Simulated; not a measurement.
Run report: KCaF$_{3}$, geometry relaxation

KCaF$_{3}$ (5 atoms in the cell), computed with DFT, PBE, plane waves, PAW, no spin polarisation.

The structure derives from a Materials Project entry.

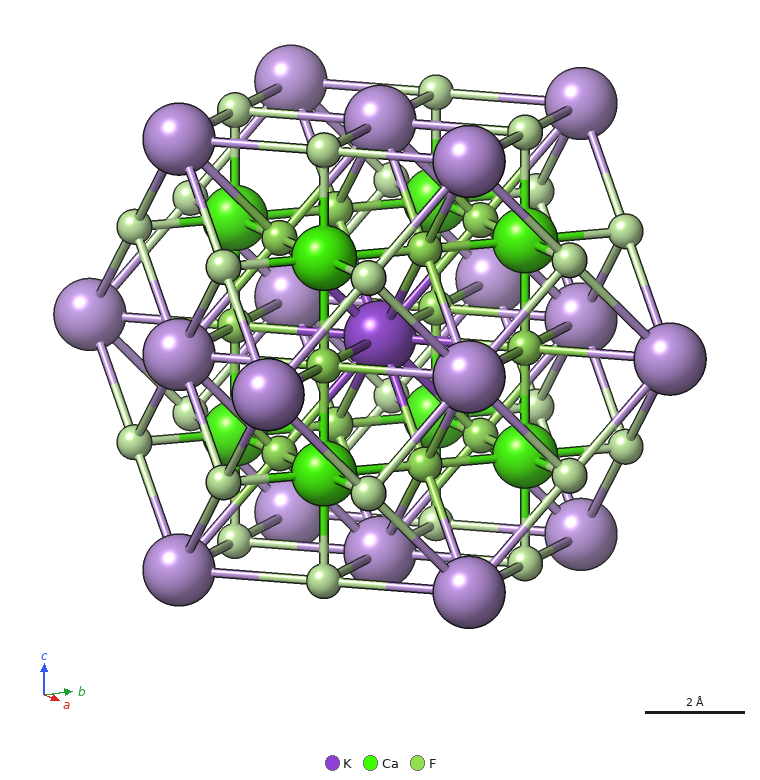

Fig. 1: The structure as given in the input (ball-and-stick view of the cell of the calculation, seen slightly off an axis; neighbours outside the cell are drawn fainter).

The input:
```yaml
crystal:
  lattice:
    - [4.481726, 0.0, 0.0]
    - [0.0, 4.481726, 0.0]
    - [0.0, 0.0, 4.481726]
  atoms:
    - { symbol: K, position: [0.5, 0.5, 0.5] }
    - { symbol: Ca, position: [0.0, 0.0, 0.0] }
    - { symbol: F, position: [0.0, 0.5, 0.0] }
    - { symbol: F, position: [0.0, 0.0, 0.5] }
    - { symbol: F, position: [0.5, 0.0, 0.0] }
basis:
  ecutwfc: 420
kpoints:
  mp_grid: { grid: [6, 6, 6] }
hamiltonian:
  xc: pbe
scf:
  occupations: { method: cold, width: 0.05 }
  mixing: { algorithm: anderson, beta: 0.2, ndim: 2 }
output:
  forces: true
  eigenvalues: true
  stress: true
relax:
  adjacent_minimum: "off"
  f_tol: 0.005
  max_steps: 80
  cell: { stress_tol: 0.05 }
```

Machine: 8 threads of Arm Neoverse V1, 24 GiB of memory available, shared host.

Launched with:
```bash
dft run input.yaml --threads 8 --pin off --max-ram 14336MiB --backend cpu --events-out ev --progress --plain --runs-dir out
```

The program's output:
```
Engine: dft, aarch64-unknown-linux-gnu
Pseudopotentials: kind: paw
Pseudopotential: K, paw, valence charge 9, recommended cutoff 420 eV (normal), K.paw
Pseudopotential: Ca, paw, valence charge 10, recommended cutoff 420 eV (normal), Ca.paw
Pseudopotential: F, paw, valence charge 7, recommended cutoff 420 eV (normal), F.paw
Functional definition: PBE
  parameter kappa = 0.804
  parameter beta = 0.06672455060314922
  exchange = pbe_x(kappa = kappa, mu = beta*pi^2/3)
  correlation = pbe_c(beta = beta)
Crystal: 5 atoms, lattice volume = 90.019 Å³
Basis set: ecut = 420 eV, 1791 PW (Γ), exchange–correlation on 60×60×60 points (8 copies of the dense FFT grid, shifted against one another)
Bands: 25, of which v1, the nominal top of the filled ones, is band 20 counted from 1 (19 counted from 0)
Symmetry: 48 space group operations
Space group: Pm-3m (ITA 221), of the structure as read, at distance tolerance 4.5e-5 Å
k-points: 20 of 216
Non-local potential: K, projectors of the file, l = 0: 3, l = 1: 2, l = 2: 2
Non-local potential: Ca, projectors of the file, l = 0: 3, l = 1: 2, l = 2: 2
Non-local potential: F, projectors of the file, l = 0: 2, l = 1: 2, l = 2: 1
PAW form: soft (Blöchl's): semilocal exchange-correlation on the pseudo side does not see the compensation charge
PAW one-centre angular grid: K, 110 points (default); XC on 64 Gauss nodes
PAW one-centre angular grid: Ca, 110 points (default); XC on 64 Gauss nodes
PAW one-centre angular grid: F, 110 points (default); XC on 64 Gauss nodes
Initial density: superposition of atomic densities (neutral atoms: chi_scale 0, normalization atom), corrected by the library's trained network
Initial wavefunctions: pseudopotential atomic-orbital guess
Functional: x = pbe(κ = 0.804, μ = 0.2195149727645171), c = pbe(β = 0.06672455060314922)
SCF iter   1: F=—  HF=-5788.580205 eV  |F-HF|=—  |Δ(HF+E_count)|=         —  Δρ=4.23e-4  dr2=6.25e-5  ethr=1.77e-3  ⟨swp⟩=8.6  Hψ=2698  notcnv=0
preconditioner: auto → Resta (q_TF=auto, 2.383 Å⁻¹)  ε∞=2.8  [insulator: Δε(μ)=6.143 eV  Ē_g=17.281 eV  σ=0.050 eV  W_gap=1.00  n_scr=18 (ndim 2)  ℏωp=23.5 eV  f_vac=0.110  D(μ)=0.00/eV (n_scr^D=0)  ε∞_Penn≈2.8]
SCF iter   2: F=—  HF=-5788.583141 eV  |F-HF|=—  |Δ(HF+E_count)|=   2.94e-3  S|Δr|=    0.00e0  Δρ=3.34e-4  dr2=4.51e-5  ethr=1.56e-7  ⟨swp⟩=3.2  Hψ=1252  notcnv=0  κ⁻¹=1.0e0(r=1)
SCF iter   3: F=—  HF=-5788.583216 eV  |F-HF|=—  |Δ(HF+E_count)|=   7.45e-5  S|Δr|=    0.00e0  Δρ=2.84e-4  dr2=3.44e-5  ethr=1.13e-7  ⟨swp⟩=1.0  Hψ=480  notcnv=0  κ⁻¹=1.0e0(r=1)
SCF iter   4: F=—  HF=-5788.583425 eV  |F-HF|=—  |Δ(HF+E_count)|=   2.09e-4  S|Δr|=    0.00e0  Δρ=9.09e-5  dr2=7.85e-6  ethr=8.60e-8  ⟨swp⟩=2.2  Hψ=783  notcnv=0  κ⁻¹=1.0e0(r=1)
SCF iter   5: F=—  HF=-5788.583444 eV  |F-HF|=—  |Δ(HF+E_count)|=   1.96e-5  S|Δr|=    0.00e0  Δρ=4.96e-5  dr2=2.89e-6  ethr=1.96e-8  ⟨swp⟩=2.3  Hψ=772  notcnv=0  defer=1  κ⁻¹=1.0e0(r=1)
SCF iter   6: F=—  HF=-5788.583440 eV  |F-HF|=—  |Δ(HF+E_count)|=   3.86e-6  S|Δr|=    0.00e0  Δρ=5.22e-5  dr2=1.07e-6  ethr=7.22e-9  ⟨swp⟩=2.4  Hψ=757  notcnv=0  defer=1  κ⁻¹=1.0e0(r=1)
SCF iter   7: F=—  HF=-5788.583439 eV  |F-HF|=—  |Δ(HF+E_count)|=   1.14e-6  S|Δr|=    0.00e0  Δρ=5.05e-5  dr2=5.12e-7  ethr=2.68e-9  ⟨swp⟩=2.4  Hψ=665  notcnv=0  defer=1  κ⁻¹=1.0e0(r=1)
SCF iter   8: F=—  HF=-5788.583441 eV  |F-HF|=—  |Δ(HF+E_count)|=   2.14e-6  S|Δr|=    0.00e0  Δρ=4.16e-5  dr2=2.90e-7  ethr=1.28e-9  ⟨swp⟩=1.9  Hψ=557  notcnv=0  defer=1  κ⁻¹=1.0e0(r=1)
SCF iter   9: F=—  HF=-5788.583444 eV  |F-HF|=—  |Δ(HF+E_count)|=   2.85e-6  S|Δr|=    0.00e0  Δρ=2.82e-5  dr2=1.46e-7  ethr=7.25e-10  ⟨swp⟩=2.5  Hψ=836  notcnv=0  defer=1  κ⁻¹=1.0e0(r=1)
SCF iter  10: F=-5788.583447 eV  HF=-5788.583446 eV  |F-HF|=9.60e-7  |Δ(HF+E_count)|=   1.50e-6  S|Δr|=    0.00e0  Δρ=1.81e-5  dr2=8.59e-8  ethr=2.50e-10  ⟨swp⟩=7.3  Hψ=1985  notcnv=0
SCF 1 converged in 10 iterations: F = -5788.583447 eV  dr2 = 8.59e-8
  greatest PAW one-centre occupation: 0.995 electrons in one spin orbital (limit 2), on the Ca atom at site 1 (counted from 0), in its partial waves of l = 0
relax step   1: F+E_penalty+E_count = -5788.58344679 eV  Δ(F+E_penalty+E_count) = +0.000e0 eV  max|allowed force component| = 3.472e-29 eV/Å  Δτ_max = 0.0000 Å  P = -0.155 GPa  Ω = 90.019 Å³  (10 SCF iters, dr2 threshold 1.00e-7 eV, accepted)
Crystal: 5 atoms, lattice volume = 89.797 Å³
Basis set: ecut = 420 eV, 1743 PW (Γ), exchange–correlation on 60×60×60 points (8 copies of the dense FFT grid, shifted against one another)
Initial density: handed on by an earlier stage of this run
Initial wavefunctions: those handed on with the density
iter 1 solved again at ethr=1.04e-7 eV; its pass at ethr=3.10e-3 eV (dr2=4.17e-5 eV) is discarded
SCF iter   1: F=—  HF=-5788.582121 eV  |F-HF|=—  |Δ(HF+E_count)|=         —  Δρ=1.86e-4  dr2=4.66e-5  ethr=1.04e-7  ⟨swp⟩=2.0  Hψ=2678  notcnv=0
preconditioner: auto → Resta (q_TF=auto, 2.384 Å⁻¹)  ε∞=2.8  [insulator: Δε(μ)=6.152 eV  Ē_g=17.289 eV  σ=0.050 eV  W_gap=1.00  n_scr=18 (ndim 2)  ℏωp=23.5 eV  f_vac=0.110  D(μ)=0.00/eV (n_scr^D=0)  ε∞_Penn≈2.8]
SCF iter   2: F=—  HF=-5788.584135 eV  |F-HF|=—  |Δ(HF+E_count)|=   2.01e-3  S|Δr|=    0.00e0  Δρ=1.32e-4  dr2=2.48e-5  ethr=1.04e-7  ⟨swp⟩=2.0  Hψ=868  notcnv=0  κ⁻¹=1.0e0(r=1)
SCF iter   3: F=—  HF=-5788.584127 eV  |F-HF|=—  |Δ(HF+E_count)|=   8.29e-6  S|Δr|=    0.00e0  Δρ=8.72e-5  dr2=5.64e-6  ethr=6.19e-8  ⟨swp⟩=2.3  Hψ=827  notcnv=0  κ⁻¹=1.0e0(r=1)
SCF iter   4: F=—  HF=-5788.584125 eV  |F-HF|=—  |Δ(HF+E_count)|=   1.14e-6  S|Δr|=    0.00e0  Δρ=6.40e-5  dr2=2.88e-6  ethr=1.41e-8  ⟨swp⟩=1.0  Hψ=500  notcnv=0  κ⁻¹=1.0e0(r=1)
SCF iter   5: F=—  HF=-5788.584125 eV  |F-HF|=—  |Δ(HF+E_count)|=   7.94e-7  S|Δr|=    0.00e0  Δρ=2.46e-5  dr2=3.83e-7  ethr=7.20e-9  ⟨swp⟩=2.0  Hψ=792  notcnv=0  κ⁻¹=1.0e0(r=1)
SCF iter   6: F=—  HF=-5788.584125 eV  |F-HF|=—  |Δ(HF+E_count)|=   8.10e-9  S|Δr|=    0.00e0  Δρ=1.85e-5  dr2=2.04e-7  ethr=9.57e-10  ⟨swp⟩=1.0  Hψ=500  notcnv=0  κ⁻¹=1.0e0(r=1)
SCF iter   7: F=—  HF=-5788.584125 eV  |F-HF|=—  |Δ(HF+E_count)|=   1.49e-8  S|Δr|=    0.00e0  Δρ=1.26e-5  dr2=6.57e-8  ethr=5.10e-10  ⟨swp⟩=2.0  Hψ=856  notcnv=0  κ⁻¹=1.0e0(r=1)
SCF iter   8: F=-5788.584125 eV  HF=-5788.584125 eV  |F-HF|=8.69e-9  |Δ(HF+E_count)|=   2.73e-9  S|Δr|=    0.00e0  Δρ=9.45e-6  dr2=3.59e-8  ethr=1.51e-10  ⟨swp⟩=3.0  Hψ=1392  notcnv=0
SCF 2 converged in 8 iterations: F = -5788.584125 eV  dr2 = 3.59e-8
relax step   2: F+E_penalty+E_count = -5788.58412467 eV  Δ(F+E_penalty+E_count) = -6.779e-4 eV  max|allowed force component| = 1.409e-29 eV/Å  Δτ_max = 0.0000 Å  P = -0.025 GPa  Ω = 89.797 Å³  energy of the carried Pulay correction = +5.524e-4 eV  (8 SCF iters, dr2 threshold 6.02e-8 eV, accepted)
Initial wavefunctions: pseudopotential atomic-orbital guess (no wavefunctions were taken with the density)
iter 1 solved again at ethr=1.04e-7 eV; its pass at ethr=3.10e-3 eV (dr2=4.15e-5 eV) is discarded
SCF iter   1: F=—  HF=-5788.581517 eV  |F-HF|=—  |Δ(HF+E_count)|=         —  Δρ=4.26e-5  dr2=3.50e-7  ethr=1.04e-7  ⟨swp⟩=3.4  Hψ=4036  notcnv=0
preconditioner: auto → Resta (q_TF=auto, 2.384 Å⁻¹)  ε∞=2.8  [insulator: Δε(μ)=6.156 eV  Ē_g=17.293 eV  σ=0.050 eV  W_gap=1.00  n_scr=18 (ndim 2)  ℏωp=23.5 eV  f_vac=0.110  D(μ)=0.00/eV (n_scr^D=0)  ε∞_Penn≈2.8]
SCF iter   2: F=—  HF=-5788.583540 eV  |F-HF|=—  |Δ(HF+E_count)|=   2.02e-3  S|Δr|=    0.00e0  Δρ=2.30e-5  dr2=8.18e-8  ethr=8.75e-10  ⟨swp⟩=3.0  Hψ=1105  notcnv=0  κ⁻¹=1.0e0(r=1)
SCF iter   3: F=—  HF=-5788.583540 eV  |F-HF|=—  |Δ(HF+E_count)|=   9.83e-9  S|Δr|=    0.00e0  Δρ=1.73e-5  dr2=4.88e-8  ethr=2.05e-10  ⟨swp⟩=1.0  Hψ=500  notcnv=0  κ⁻¹=1.0e0(r=1)
SCF iter   4: F=—  HF=-5788.583540 eV  |F-HF|=—  |Δ(HF+E_count)|=   2.06e-8  S|Δr|=    0.00e0  Δρ=7.33e-6  dr2=1.49e-8  ethr=1.22e-10  ⟨swp⟩=2.2  Hψ=720  notcnv=0  κ⁻¹=1.0e0(r=1)
SCF iter   5: F=—  HF=-5788.583540 eV  |F-HF|=—  |Δ(HF+E_count)|=   5.77e-9  S|Δr|=    0.00e0  Δρ=3.31e-6  dr2=5.13e-9  ethr=3.73e-11  ⟨swp⟩=1.0  Hψ=500  notcnv=0  κ⁻¹=1.0e0(r=1)
SCF iter   6: F=—  HF=-5788.583540 eV  |F-HF|=—  |Δ(HF+E_count)|=   1.73e-9  S|Δr|=    0.00e0  Δρ=1.34e-6  dr2=7.19e-10  ethr=1.28e-11  ⟨swp⟩=2.2  Hψ=638  notcnv=0  κ⁻¹=1.0e0(r=1)
SCF iter   7: F=—  HF=-5788.583540 eV  |F-HF|=—  |Δ(HF+E_count)|=  2.82e-11  S|Δr|=    0.00e0  Δρ=1.08e-6  dr2=3.21e-10  ethr=1.80e-12  ⟨swp⟩=2.4  Hψ=649  notcnv=0  κ⁻¹=1.0e0(r=1)
SCF iter   8: F=—  HF=-5788.583540 eV  |F-HF|=—  |Δ(HF+E_count)|=  4.55e-11  S|Δr|=    0.00e0  Δρ=8.22e-7  dr2=1.82e-10  ethr=1.00e-12  ⟨swp⟩=2.1  Hψ=682  notcnv=0  κ⁻¹=1.0e0(r=1)
SCF iter   9: F=—  HF=-5788.583540 eV  |F-HF|=—  |Δ(HF+E_count)|=  5.00e-11  S|Δr|=    0.00e0  Δρ=6.18e-7  dr2=1.16e-10  ethr=1.00e-12  ⟨swp⟩=1.0  Hψ=500  notcnv=0  κ⁻¹=1.0e0(r=1)
SCF iter  10: F=-5788.583540 eV  HF=-5788.583540 eV  |F-HF|=1.82e-12  |Δ(HF+E_count)|=  7.64e-11  S|Δr|=    0.00e0  Δρ=2.41e-7  dr2=2.85e-11  ethr=1.00e-12  ⟨swp⟩=3.0  Hψ=1567  notcnv=0
SCF 3 converged in 10 iterations: F = -5788.583540 eV  dr2 = 2.85e-11
relax step   3: F+E_penalty+E_count = -5788.58353974 eV  Δ(F+E_penalty+E_count) = +5.849e-4 eV  max|allowed force component| = 8.362e-30 eV/Å  Δτ_max = 0.0000 Å  P = -0.039 GPa  Ω = 89.797 Å³  stress off target by 3.87e-2 GPa  SCF on the basis re-selected at this cell (its energy is not comparable with the rows above)  (10 SCF iters)
```

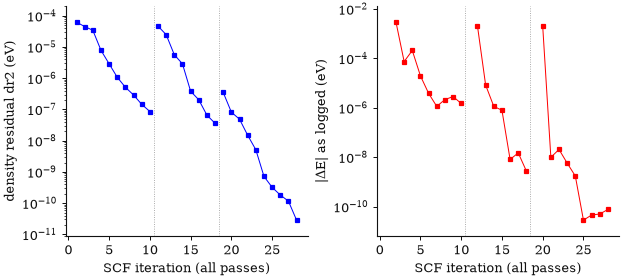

Fig. 2: Convergence of the self-consistent field: density residual dr2 and size of the energy change against the SCF iteration. The dotted lines part the SCF passes of the relaxation: geometry steps, rejected trials and re-solves on a re-selected basis. The passes take 10, 8 and 10 iterations.

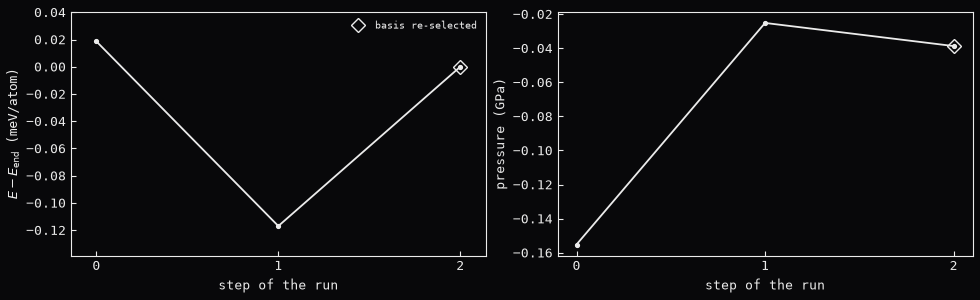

Fig. 3: Progress of the relaxation, step by step (the first geometry is step 0 here and step 1 in the log). After 1 geometry step the energy has fallen by 0.1 meV per atom. All forces vanish by symmetry, so only the cell relaxes. Pressure: −0.16 GPa at the start and −0.04 GPa at the end. No atom moves by more than 0.005 Å relative to the cell. Cell: a = b = c 4.482 → 4.478 Å (−0.1 %). Volume −0.2 %. The space group stays Pm-3m (No. 221). A last SCF at the same geometry on a re-selected plane-wave basis shifts the energy by +0.1 meV per atom.

```
basis re-selected at this cell: Δ(F+E_penalty+E_count) = +5.849e-4 eV, ΔP = -0.014 GPa vs the last step (what re-selecting the basis moved, of the pressure what is left beyond the Pulay correction that the steps carried, after the strain that the cell walked since its last selection, with what the two solves' SCF thresholds leave and, on support functions, any second-order correction that the steps lacked; it is no measure of the basis error at this ecutwfc). This SCF's stress stands 3.87e-2 GPa from its target on what of the cell is left free (relax.cell.stress_tol is 5.00e-2 GPa) and its largest allowed force component is 8.36e-30 eV/Å (relax.f_tol is 5.00e-3 eV/Å): within both
SCF converged after 10 iterations
Stability not checked: this state was not tested for a lower state beside it, because cold or Methfessel-Paxton smearing, or corrected tetrahedra, fill the levels in a way that the test cannot read (fill_not_monotonic; see scf.lower_state_search)
Free energy (F): -5788.583540 eV
Harris-Foulkes:  -5788.583540 eV  (|F-HF|=1.82e-12)
Internal energy: -5788.583540 eV  (E = F + TS)
E sigma→0 (E₀):  -5788.583540 eV
Fermi energy:    4.291240 eV
Step filling:    the computed levels leave a gap of 6.1560 eV = 123.1 smearing widths at the electron count; against every level under it full and every level over it empty, smearing changes F+E_penalty+E_count by +0.00e0 meV and its σ→0 estimate by +0.00e0 meV
--- Per-component energies (eV) ---
  E_band       = -365.047442
  E_kinetic    = 1154.334831
  E_local      = -3242.698770  (includes V_loc(G=0)·N_el)
  E_nonlocal   = 296.007175
  E_hartree    = 1182.538226
  E_xc         = -514.700597
  E_vxc        = -646.531560  (∫ρ·V_xc dr)
  E_paw        = -2241.541398  (= ΣΔE_a)
  E_vpaw       = -291.241905  (= ΣTr[D̂ρ^β])
  E_aug_tail   = 0.006195  (compensation charges beyond the density's cutoff)
  E_ewald      = -2422.529202
  E_smearing   = -0.000000  (= −TS)
  E_closure    = -0.000000  (closes the sum)
  Σ components = -5788.583540   (vs F -5788.583540, Δ=0.00e0)
--- Forces (eV/Å), atoms counted from 1 ---
  atom   1  K      0.00000000    -0.00000000     0.00000000
  atom   2  Ca    -0.00000000     0.00000000    -0.00000000
  atom   3  F      0.00000000     0.00000000    -0.00000000
  atom   4  F     -0.00000000    -0.00000000    -0.00000000
  atom   5  F     -0.00000000     0.00000000     0.00000000
  max |Σ_I F_I| component: 9.50e-30 eV/Å
--- Stress (GPa, compression-positive) ---
       -0.038746      -0.000000       0.000000
       -0.000000      -0.038746      -0.000000
        0.000000      -0.000000      -0.038746
  P = ⅓ Tr σ = -0.0387 GPa (-0.387 kbar)
--- Band table (eV; the first three rows and the last of 20) ---
  k-point 0: bands = ["-34.3064", "-25.5259", "-18.0156", "-17.9080", "-17.9080", "-15.4514", "-15.4514", "-15.4514", "-8.9811", "-8.9811", "-8.9811", "0.3046", "0.3046", "0.3046", "0.8000", "0.8000", "0.8000", "1.0069", "1.0069", "1.0069", "7.3339", "10.0834", "10.0834", "10.0834", "10.2759"]
  k-point 1: bands = ["-34.3052", "-25.5251", "-18.0934", "-17.9657", "-17.9074", "-15.4502", "-15.4502", "-15.2536", "-8.9862", "-8.9793", "-8.9793", "0.2046", "0.3186", "0.3186", "0.7579", "0.7579", "0.7693", "0.7829", "0.9839", "0.9839", "7.6836", "10.1598", "10.2496", "10.2496", "10.4123"]
  k-point 2: bands = ["-34.3028", "-25.5234", "-18.3042", "-17.9831", "-17.9062", "-15.4478", "-15.4478", "-14.8967", "-8.9963", "-8.9755", "-8.9755", "-0.0827", "0.3631", "0.3631", "0.4630", "0.6480", "0.6480", "0.7092", "0.9507", "0.9507", "8.5640", "10.3354", "10.4642", "10.6261", "10.6261"]
  k-point 19: bands = ["-34.2920", "-25.5169", "-18.3959", "-18.3959", "-18.3959", "-14.7256", "-14.7256", "-14.7256", "-9.0341", "-9.0341", "-9.0341", "-0.5255", "-0.1152", "-0.1152", "-0.0740", "-0.0740", "-0.0740", "1.1779", "1.1779", "1.1779", "10.8915", "10.8915", "10.8915", "11.2205", "11.2205"]
--- Relaxed structure (2 steps of the walk, 2 accepted, 1 SCFs on fresh bases) ---
  F+E_penalty+E_count = -5788.58353974 eV   max|allowed force component| = 8.362e-30 eV/Å   (the final SCF, on the basis selected at the relaxed cell)
  cell:  # Å, volume = 89.7972 Å³
    - [4.478036888485184, -1.6049416203226965e-35, -8.024708101613482e-36]
    - [4.81482486096809e-35, 4.478036888485184, 0.0]
    - [-4.012354050806741e-35, 0.0, 4.478036888485184]
  atoms:
    - { symbol: K, position: [0.5, 0.5, 0.5] }
    - { symbol: Ca, position: [-3.6929880272863196e-37, 7.83361096697098e-38, 2.5179463822406725e-37] }
    - { symbol: F, position: [-1.2645686275253153e-36, 0.5, 9.792013708713724e-38] }
    - { symbol: F, position: [-1.5443404477742788e-36, 1.9024483776929526e-37, 0.5] }
    - { symbol: F, position: [0.5, 4.979938400431552e-37, 9.792013708713726e-38] }
```

Trajectory as extended XYZ (Å, eV, eV/Å), 3 frames, from step=1 to step=3:
```
5
Lattice="4.4817 0.0000 0.0000 0.0000 4.4817 0.0000 0.0000 0.0000 4.4817" Properties=species:S:1:pos:R:3:forces:R:3 step=1 energy=-5788.58345 pressure_GPa=-0.16
K     2.2409    2.2409    2.2409    0.0000   0.0000   0.0000
Ca    0.0000    0.0000    0.0000    0.0000   0.0000   0.0000
F     0.0000    2.2409    0.0000    0.0000   0.0000   0.0000
F     0.0000    0.0000    2.2409    0.0000   0.0000   0.0000
F     2.2409    0.0000    0.0000    0.0000   0.0000   0.0000
5
Lattice="4.4780 0.0000 0.0000 0.0000 4.4780 0.0000 0.0000 0.0000 4.4780" Properties=species:S:1:pos:R:3:forces:R:3 step=2 energy=-5788.58413 pressure_GPa=-0.03
K     2.2390    2.2390    2.2390    0.0000   0.0000   0.0000
Ca    0.0000    0.0000    0.0000    0.0000   0.0000   0.0000
F     0.0000    2.2390    0.0000    0.0000   0.0000   0.0000
F     0.0000    0.0000    2.2390    0.0000   0.0000   0.0000
F     2.2390    0.0000    0.0000    0.0000   0.0000   0.0000
5
Lattice="4.4780 0.0000 0.0000 0.0000 4.4780 0.0000 0.0000 0.0000 4.4780" Properties=species:S:1:pos:R:3:forces:R:3 step=3 energy=-5788.58354 pressure_GPa=-0.04
K     2.2390    2.2390    2.2390    0.0000   0.0000   0.0000
Ca    0.0000    0.0000    0.0000    0.0000   0.0000   0.0000
F     0.0000    2.2390    0.0000    0.0000   0.0000   0.0000
F     0.0000    0.0000    2.2390    0.0000   0.0000   0.0000
F     2.2390    0.0000    0.0000    0.0000   0.0000   0.0000
```

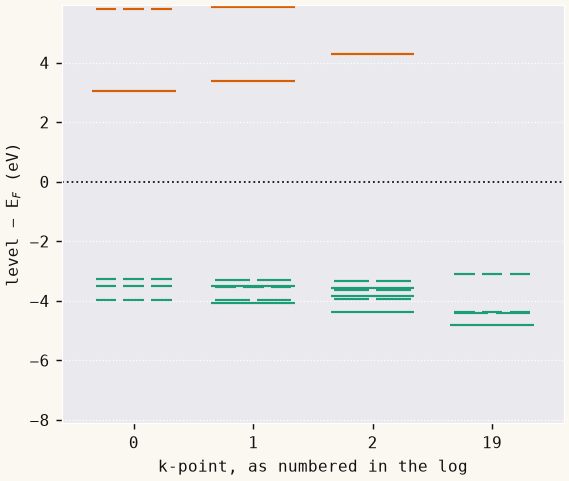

Fig. 4: Kohn–Sham levels near the Fermi level (dotted) at the few k-points that the log prints; levels within 0.02 eV of each other stand side by side. Among these points the highest filled and lowest empty levels are 6.16 eV apart, which is the gap on the mesh.

Key numbers:

```csv
quantity,value
outcome,converged
space group (tolerance 0.01 Å),Pm-3m (221)
electrons treated,40
free energy,−5788.5835 eV
Fermi energy,4.291 eV
gap on the k-point mesh,6.16 eV
pressure,−0.04 GPa
final volume,89.80 Å³
largest force (length of the vector) at the end,under 0.001 eV/Å
final cell,"a = 4.478 Å, b = 4.478 Å, c = 4.478 Å, α = 90.00°, β = 90.00°, γ = 90.00°"
wall time,1.6 s (CPU time 10 s)
peak memory,0.42 GiB
```

Settings chosen away from the usual ones: scf.occupations.method set to cold (from gaussian); scf.occupations.width set to 0.05 (from 0.02); scf.mixing.algorithm set to anderson; scf.mixing.beta set to 0.2; scf.mixing.ndim set to 2.
